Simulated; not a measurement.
# AlH+ (doublet): correlated methods under varied settings at distance Al1–H2 = 1.757 Å

Aim: run AlH+ (doublet) at one geometry under a spread of methods and options, and see what each costs and gives.

The runs use an electronic-structure code, Gaussian basis; the settings change from run to run.

27 further runs of the same task are left out: 4 for a known fault of the program, 17 that didn't finish, 6 set aside as unsound or not needed.

## (1) What is computed

The geometry derives from a PBE0/def2-TZVP stationary point (not a proven minimum). One bond is set to the value named and the two fragments are kept rigid.

2 atoms, charge 1, spin multiplicity 2.

Atoms are counted from 1 here; the program's logs count them from 0.

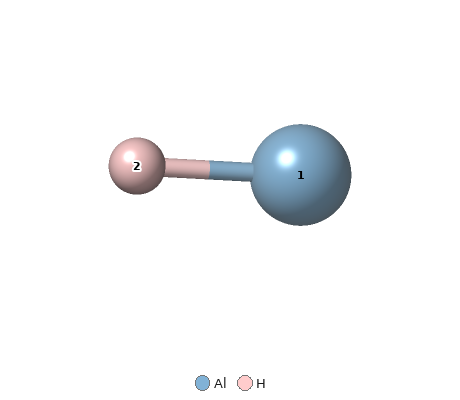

The geometry (aluminium light blue, hydrogen pink); atoms are numbered from 1 in the order of the file.

## (2) NEVPT4(SD)(1,3)/STO-3G

in.yaml reads:

```yaml
crystal:
  periodic: [false, false, false]
  atoms:
    - {symbol: Al, position_ang: [0.000000, 0.000000, 0.000000]}
    - {symbol: H, position_ang: [0.000000, 0.000000, 1.757000]}
basis:
  gaussian: {orbitals: STO-3G}
total_charge: 1
magnetization: {spin_polarized: false, initial_magnetization: 1}
correlation: {method: fic_nevpt4_sd, electrons: all, active_space: {window: {electrons: 1, orbitals: 3}}}
accuracy: high
scf: {lower_state_search: off}
```

Command:

```console
dft run in.yaml --threads 1 --pin off --events-out ev --progress --plain --max-ram 2393MiB
```

The log of the run:

```text
Functional definition: HF
  name "HF"
  cite "Fock, Z. Phys. 61, 126 (1930) doi:10.1007/BF01340294"
  parent pbe
  exchange = exact_x
  correlation = 0
these checks for a lower state are left out or cut short: stability, starts, cluster_reference, orbital_swaps, neighbouring_geometries, increment
144 factors; integrals over basis functions are off by at most 1.2e-8 eV
mean field evaluation 1: about -6512.7343 eV, gradient 6.1e0 eV
mean field evaluation 2: about -6512.7376 eV, gradient 6.0e0 eV
mean field evaluation 4: about -6513.1362 eV, gradient 2.8e-1 eV
mean field evaluation 8: about -6513.1517 eV, gradient 9.4e-5 eV
mean field -6513.15172414 eV, -239.3539110892 hartree, gradient 1.5e-8 eV, S^2 0.750000; 0 other end points of the search recorded, 0 dependent functions left out
reference -6513.15172414 eV, -239.3539110892 hartree; 7, 6 occupied and 3, 4 virtual orbitals, 144 factors
state -6513.15172414 eV, -239.3539110892 hartree
state -6513.15172414 eV, -239.3539110892 hartree; corrected -6514.57953153 eV, -239.4063820433 hartree
WARN: 2 active orbitals are nearly empty or full. The corrections depend on them more than the energy does, and are more stable in an active space without them
Total energy: -6514.57953153 eV, -239.4063820433 hartree
Checks for a lower state left out: stability, starts, cluster_reference, orbital_swaps, neighbouring_geometries, increment
```

It took 0.18 s on 1 thread of Arm Neoverse V2, shared host.

From the report: 1 determinant; active occupations 1.00, 0.00, 0.00. The report marks this result as in doubt.

## (3) CISDT/pcseg-2

in.yaml reads:

```yaml
crystal:
  periodic: [false, false, false]
  atoms:
    - {symbol: Al, position_ang: [0.000000, 0.000000, 0.000000]}
    - {symbol: H, position_ang: [0.000000, 0.000000, 1.757000]}
basis:
  gaussian: {orbitals: pcseg-2}
total_charge: 1
magnetization: {spin_polarized: false, initial_magnetization: 1}
correlation: {active_space: {ras: {orbitals: [1, 1, 41], electrons: 3, max_holes: 3, max_particles: 3}, fixed_orbitals: true}}
scf: {lower_state_search: light}
output: {forces: true}
```

Same command.

The log of the run (excerpt; [...] marks lines left out):

```text
Functional definition: HF
  name "HF"
  cite "Fock, Z. Phys. 61, 126 (1930) doi:10.1007/BF01340294"
  parent pbe
[...]
297 factors; integrals over basis functions are off by at most 1.0e-3 eV
[...]
mean field -6589.97314304 eV, -242.1770461627 hartree, gradient 1.9e-6 eV, S^2 0.750000; 0 other end points of the search recorded, 0 dependent functions left out
reference -6589.97314304 eV, -242.1770461627 hartree; 7, 6 occupied and 41, 42 virtual orbitals, 297 factors
state -6591.43198434 eV, -242.2306575915 hartree
[...]
Total energy: -6591.43198434 eV, -242.2306575915 hartree
Atom 0 at     0.000000     0.000000     0.000000 Å, force     0.000000    -0.000000     1.049478 eV/Å
Atom 1 at     0.000000     0.000000     1.757000 Å, force    -0.000000     0.000000    -1.049478 eV/Å
Dipole moment:     0.000000    -0.000000    -0.119918 e Å
```

Run time: 1.1 s. Hardware: 1 thread of Arm Neoverse V2, shared host.

From the report: 10,377 determinants.

## (4) NEVPT4(SD)(1,7)/def2-mTZVP

in.yaml reads:

```yaml
crystal:
  periodic: [false, false, false]
  atoms:
    - {symbol: Al, position_ang: [0.000000, 0.000000, 0.000000]}
    - {symbol: H, position_ang: [0.000000, 0.000000, 1.757000]}
basis:
  gaussian: {orbitals: def2-mTZVP}
total_charge: 1
magnetization: {spin_polarized: false, initial_magnetization: 1}
correlation: {method: fic_nevpt4_sd, electrons: all, active_space: {window: {electrons: 1, orbitals: 7}, states: [{multiplicity: 2, weights: [1, 0.5]}]}}
scf: {lower_state_search: off}
```

Launched as before.

The log of the run (excerpt; [...] marks lines left out):

```text
Functional definition: HF
  name "HF"
  cite "Fock, Z. Phys. 61, 126 (1930) doi:10.1007/BF01340294"
  parent pbe
[...]
361 factors; integrals over basis functions are off by at most 1.3e-7 eV
[...]
mean field -6589.96328098 eV, -242.1766837386 hartree, gradient 2.1e-6 eV, S^2 0.750000; 0 other end points of the search recorded, 0 dependent functions left out
reference -6589.96328098 eV, -242.1766837386 hartree; 7, 6 occupied and 18, 19 virtual orbitals, 361 factors
state -6589.95910548 eV, -242.1765302918 hartree
state -6586.12654700 eV, -242.0356863652 hartree
state -6589.95910548 eV, -242.1765302918 hartree; corrected -6593.08670911 eV, -242.2914676053 hartree
state -6586.12654700 eV, -242.0356863652 hartree; corrected -6589.44672041 eV, -242.1577004877 hartree
WARN: 5 active orbitals are nearly empty or full. The corrections depend on them more than the energy does, and are more stable in an active space without them
Total energy: -6591.87337955 eV, -242.2468785661 hartree
Checks for a lower state left out: stability, starts, cluster_reference, orbital_swaps, neighbouring_geometries, increment
```

It took 0.84 s on 1 thread of Arm Neoverse V2, shared host.

From the report: 4 determinants; active occupations (of the averaged states) 0.67, 0.33, 0.00, 0.00, 0.00, 0.00, 0.00. The report marks this result as in doubt.

## (5) CASCI(1,6)/cc-pVDZ

in.yaml reads:

```yaml
crystal:
  periodic: [false, false, false]
  atoms:
    - {symbol: Al, position_ang: [0.000000, 0.000000, 0.000000]}
    - {symbol: H, position_ang: [0.000000, 0.000000, 1.757000]}
basis:
  gaussian: {orbitals: cc-pVDZ, fitting: {mean_field: def2-universal-jkfit}}
total_charge: 1
magnetization: {spin_polarized: false, initial_magnetization: 1}
correlation: {active_space: {window: {electrons: 1, orbitals: 6}, fixed_orbitals: true, states: [{multiplicity: 2, weights: [1, 1]}], root: 1}}
```

The command is unchanged.

The log of the run:

```text
Functional definition: HF
  name "HF"
  cite "Fock, Z. Phys. 61, 126 (1930) doi:10.1007/BF01340294"
  parent pbe
  exchange = exact_x
  correlation = 0
146 factors; integrals over basis functions are off by at most 4.5e-1 eV
mean field evaluation 1: about -6589.6639 eV, gradient 4.2e0 eV
mean field evaluation 2: about -6589.9063 eV, gradient 1.4e0 eV
mean field evaluation 4: about -6589.9651 eV, gradient 5.7e-1 eV
mean field evaluation 8: about -6589.9934 eV, gradient 1.1e-6 eV
mean field -6589.99338566 eV, -242.1777900651 hartree, gradient 1.1e-6 eV, S^2 0.750000; 0 other end points of the search recorded, 0 dependent functions left out
reference -6589.99338566 eV, -242.1777900651 hartree; 7, 6 occupied and 16, 17 virtual orbitals, 146 factors
state -6589.99338566 eV, -242.1777900651 hartree
state -6585.79210562 eV, -242.0233958714 hartree
Total energy: -6585.79210562 eV, -242.0233958714 hartree
```

It took 0.06 s on 1 thread of Arm Neoverse V2, shared host.

From the report: 4 determinants; active occupations (of the averaged states) 0.50, 0.50, 0.00, 0.00, 0.00, 0.00.

## (6) MP2 on UHF/6-31++G**

in.yaml reads:

```yaml
crystal:
  periodic: [false, false, false]
  atoms:
    - {symbol: Al, position_ang: [0.000000, 0.000000, 0.000000]}
    - {symbol: H, position_ang: [0.000000, 0.000000, 1.757000]}
basis:
  gaussian: {orbitals: "6-31++G**"}
total_charge: 1
magnetization: {spin_polarized: true, initial_magnetization: 1}
correlation: {method: mp2, electrons: outside_noble_gas}
scf: {lower_state_search: full}
```

Same command.

The log of the run:

```text
Functional definition: HF
  name "HF"
  cite "Fock, Z. Phys. 61, 126 (1930) doi:10.1007/BF01340294"
  parent pbe
  exchange = exact_x
  correlation = 0
238 factors; integrals over basis functions are off by at most 1.8e-3 eV
mean field evaluation 1: about -6589.2077 eV, gradient 5.6e0 eV
mean field evaluation 2: about -6589.2085 eV, gradient 5.6e0 eV
mean field evaluation 4: about -6589.7747 eV, gradient 9.0e-1 eV
mean field evaluation 8: about -6589.7951 eV, gradient 3.8e-4 eV
mean field evaluation 16: about -6589.1743 eV, gradient 5.0e0 eV
mean field evaluation 32: about -6589.7948 eV, gradient 9.2e-2 eV
mean field -6589.79507562 eV, -242.1705023053 hartree, gradient 1.7e-6 eV, S^2 0.800524; 4 other end points of the search recorded, 0 dependent functions left out
5 core orbitals not correlated: weight in the atoms' cores, before any rotation towards them, 1.000 or more for the frozen orbitals, at most 0.000 for the correlated occupied ones
reference -6589.79507562 eV, -242.1705023053 hartree; 2, 1 occupied and 22, 23 virtual orbitals, 238 factors
second order -0.72448230 eV of doubles, -0.00000000 eV of singles
Total energy: -6590.51955791 eV, -242.1971265386 hartree
```

Run time: 0.15 s. Hardware: 1 thread of Arm Neoverse V2, shared host.

From the report: ⟨S²⟩ of the determinant 0.801 (pure doublet: 0.75).

## (7) CISDTQ/def2-SVP

in.yaml reads:

```yaml
crystal:
  periodic: [false, false, false]
  atoms:
    - {symbol: Al, position_ang: [0.000000, 0.000000, 0.000000]}
    - {symbol: H, position_ang: [0.000000, 0.000000, 1.757000]}
basis:
  gaussian: {orbitals: def2-SVP}
total_charge: 1
magnetization: {spin_polarized: false, initial_magnetization: 1}
correlation: {active_space: {ras: {orbitals: [1, 1, 16], electrons: 3, max_holes: 4, max_particles: 4}, fixed_orbitals: true}}
scf: {lower_state_search: light}
output: {forces: true}
```

The command is unchanged.

The log of the run:

```text
Functional definition: HF
  name "HF"
  cite "Fock, Z. Phys. 61, 126 (1930) doi:10.1007/BF01340294"
  parent pbe
  exchange = exact_x
  correlation = 0
211 factors; integrals over basis functions are off by at most 1.7e-3 eV
mean field evaluation 1: about -6587.4310 eV, gradient 4.4e0 eV
mean field evaluation 2: about -6587.4319 eV, gradient 4.5e0 eV
mean field evaluation 4: about -6587.7154 eV, gradient 7.3e-1 eV
mean field evaluation 8: about -6587.7646 eV, gradient 3.1e-4 eV
mean field -6587.76456810 eV, -242.0958825306 hartree, gradient 2.5e-6 eV, S^2 0.750000; 0 other end points of the search recorded, 0 dependent functions left out
reference -6587.76456810 eV, -242.0958825306 hartree; 7, 6 occupied and 16, 17 virtual orbitals, 211 factors
state -6589.10894532 eV, -242.1452874821 hartree
the calculation of the forces begins
Total energy: -6589.10894532 eV, -242.1452874821 hartree
Atom 0 at     0.000000     0.000000     0.000000 Å, force    -0.000000    -0.000000     0.974119 eV/Å
Atom 1 at     0.000000     0.000000     1.757000 Å, force     0.000000     0.000000    -0.974119 eV/Å
Dipole moment:     0.000000    -0.000000    -0.123656 e Å
```

Run time: 0.3 s. Hardware: 1 thread of Arm Neoverse V2, shared host.

From the report: 777 determinants.

## (8) CCSD on ROHF/def2-SVPD

in.yaml reads:

```yaml
crystal:
  periodic: [false, false, false]
  atoms:
    - {symbol: Al, position_ang: [0.000000, 0.000000, 0.000000]}
    - {symbol: H, position_ang: [0.000000, 0.000000, 1.757000]}
basis:
  gaussian: {orbitals: def2-SVPD}
total_charge: 1
magnetization: {spin_polarized: false, initial_magnetization: 1}
correlation: {method: ccsd, electrons: all}
scf: {lower_state_search: off}
```

Same command.

The log of the run (excerpt; [...] marks lines left out):

```text
Functional definition: HF
  name "HF"
  cite "Fock, Z. Phys. 61, 126 (1930) doi:10.1007/BF01340294"
  parent pbe
[...]
291 factors; integrals over basis functions are off by at most 1.2e-3 eV
[...]
mean field -6587.81375761 eV, -242.0976902116 hartree, gradient 2.6e-6 eV, S^2 0.750000; 0 other end points of the search recorded, 0 dependent functions left out
reference -6587.81375761 eV, -242.0976902116 hartree; 7, 6 occupied and 25, 26 virtual orbitals, 291 factors
second order -1.09032388 eV of doubles, -0.05719653 eV of singles
cycle   1  -1.38016168 eV  change   -2.3e-1 eV  update   5.4e-2
[...]
cycle   9  -1.57321550 eV  change   -1.6e-6 eV  update   6.3e-6
Total energy: -6589.38697311 eV, -242.1555048150 hartree
Checks for a lower state left out: stability, starts, cluster_reference, orbital_swaps, neighbouring_geometries, increment
```

Wall time 0.3 s (1 thread of Arm Neoverse V2, shared host).

From the report: correlation -1.5732 eV; T1 0.030; largest double amplitude 0.09.

## (9) BCCD/def2-SVP

in.yaml reads:

```yaml
crystal:
  periodic: [false, false, false]
  atoms:
    - {symbol: Al, position_ang: [0.000000, 0.000000, 0.000000]}
    - {symbol: H, position_ang: [0.000000, 0.000000, 1.757000]}
basis:
  gaussian: {orbitals: def2-SVP, fitting: {mean_field: def2-universal-jkfit}}
total_charge: 1
magnetization: {spin_polarized: true, initial_magnetization: 1}
hamiltonian: {xc: {name: r2SCAN}}
correlation: {method: bccd, electrons: outside_noble_gas, diis_vectors: 1}
accuracy: high
scf: {lower_state_search: off}
```

Launched as before.

The log of the run (excerpt; [...] marks lines left out):

```text
Functional definition: r2SCAN
  name "r2SCAN"
  cite "Furness, Kaplan, Ning, Perdew & Sun, J. Phys. Chem. Lett. 11, 8208 (2020) doi:10.1021/acs.jpclett.0c02405"
  cite "Furness, Kaplan, Ning, Perdew & Sun, J. Phys. Chem. Lett. 11, 9248 (2020) doi:10.1021/acs.jpclett.0c03077"
  parent r2scan
[...]
146 factors; integrals over basis functions are off by at most 4.5e-1 eV
[...]
mean field -6600.38980934 eV, -242.5598515884 hartree, gradient 4.1e-8 eV, S^2 0.769092; 0 other end points of the search recorded, 0 dependent functions left out
5 core orbitals not correlated: weight in the atoms' cores, before any rotation towards them, 1.000 or more for the frozen orbitals, at most 0.000 for the correlated occupied ones
reference -6587.86997625 eV, -242.0997562084 hartree; 2, 1 occupied and 16, 17 virtual orbitals, 146 factors
second order -0.81628586 eV of doubles, -0.03777231 eV of singles
cycle   1  -1.05033293 eV  change   -2.0e-1 eV  update   4.6e-2
[...]
cycle  33  -1.19078233 eV  change   1.0e-10 eV  update  3.0e-10
Total energy: -6589.06075858 eV, -242.1435166521 hartree
Checks for a lower state left out: stability, starts, cluster_reference, orbital_swaps, neighbouring_geometries, increment
```

It took 1.5 s on 1 thread of Arm Neoverse V2, shared host.

From the report: ⟨S²⟩ of the determinant 0.769 (pure doublet: 0.75); correlation -1.1908 eV; largest double amplitude 0.10.

## (10) MRCISD+Q(1,6)/6-31G

in.yaml reads:

```yaml
crystal:
  periodic: [false, false, false]
  atoms:
    - {symbol: Al, position_ang: [0.000000, 0.000000, 0.000000]}
    - {symbol: H, position_ang: [0.000000, 0.000000, 1.757000]}
basis:
  gaussian: {orbitals: 6-31G}
total_charge: 1
magnetization: {spin_polarized: false, initial_magnetization: 1}
correlation: {method: fic_mrcisd_q, electrons: outside_noble_gas, active_space: {window: {electrons: 1, orbitals: 6}}}
```

The command is unchanged.

The log of the run (excerpt; [...] marks lines left out):

```text
Functional definition: HF
  name "HF"
  cite "Fock, Z. Phys. 61, 126 (1930) doi:10.1007/BF01340294"
  parent pbe
[...]
170 factors; integrals over basis functions are off by at most 1.5e-4 eV
[...]
mean field -6589.35789666 eV, -242.1544362751 hartree, gradient 1.3e-6 eV, S^2 0.750000; 0 other end points of the search recorded, 0 dependent functions left out
reference -6589.35789666 eV, -242.1544362751 hartree; 7, 6 occupied and 8, 9 virtual orbitals, 170 factors
state -6589.35789666 eV, -242.1544362751 hartree
contracted CI cycle   1: correlation 0.00000000 eV, 0.0000000000 hartree, residual 5.08e0 eV
contracted CI cycle   2: correlation -0.94451533 eV, -0.0347102980 hartree, residual 1.52e0 eV
contracted CI cycle   3: correlation -1.03502026 eV, -0.0380362930 hartree, residual 4.32e-1 eV
contracted CI cycle   4: correlation -1.04341103 eV, -0.0383446481 hartree, residual 1.84e-1 eV
contracted CI cycle   5: correlation -1.04448066 eV, -0.0383839564 hartree, residual 5.84e-2 eV
contracted CI cycle   6: correlation -1.04458691 eV, -0.0383878611 hartree, residual 1.14e-2 eV
contracted CI cycle   7: correlation -1.04459189 eV, -0.0383880441 hartree, residual 2.84e-3 eV
contracted CI cycle   8: correlation -1.04459216 eV, -0.0383880540 hartree, residual 3.88e-4 eV
contracted CI cycle   9: correlation -1.04459217 eV, -0.0383880542 hartree, residual 8.22e-5 eV
state -6589.35789666 eV, -242.1544362751 hartree; corrected -6590.47686182 eV, -242.1955574862 hartree
WARN: 5 active orbitals are nearly empty or full. The corrections depend on them more than the energy does, and are more stable in an active space without them
Total energy: -6590.47686182 eV, -242.1955574862 hartree
```

Run time: 0.45 s. Hardware: 1 thread of Arm Neoverse V2, shared host.

From the report: 4 determinants; active occupations 1.00, 0.00, 0.00, 0.00, 0.00, 0.00. The report marks this result as in doubt.

## (11) All runs side by side

 † marks a result that the program doubts.

```
                                                level         correlated  functions  energy (eV)    time
                             NEVPT4(SD)(1,3)/STO-3G †                all         10   -6514.5795  0.18 s
                                        CISDT/pcseg-2            valence         48   -6591.4320   1.1 s
NEVPT4(SD)(1,7)/def2-mTZVP (mean of several states) †                all         25   -6591.8734  0.84 s
    CASCI(1,6)/cc-pVDZ (excited root 1 of an average)                            23   -6585.7921  0.06 s
                                 MP2 on UHF/6-31++G**  outside noble gas         29   -6590.5196  0.15 s
                                      CISDTQ/def2-SVP            valence         23   -6589.1089   0.3 s
                               CCSD on ROHF/def2-SVPD                all         32   -6589.3870   0.3 s
                   BCCD/def2-SVP (on r2SCAN orbitals)  outside noble gas         23   -6589.0608   1.5 s
                                MRCISD+Q(1,6)/6-31G †  outside noble gas         15   -6590.4769  0.45 s
```

## (12) Results

| quantity | value |
| --- | --- |
| runs | 9 |
| quickest | CASCI(1,6)/cc-pVDZ (excited root 1 of an average), 0.06 s |
| slowest | BCCD/def2-SVP (on r2SCAN orbitals), 1.5 s |

Total energies in different bases, with other cores or another treatment of relativity can't be set against each other. BCCD/def2-SVP (on r2SCAN orbitals) took 24 times as long as CASCI(1,6)/cc-pVDZ (excited root 1 of an average); the jobs differ in more than the method.
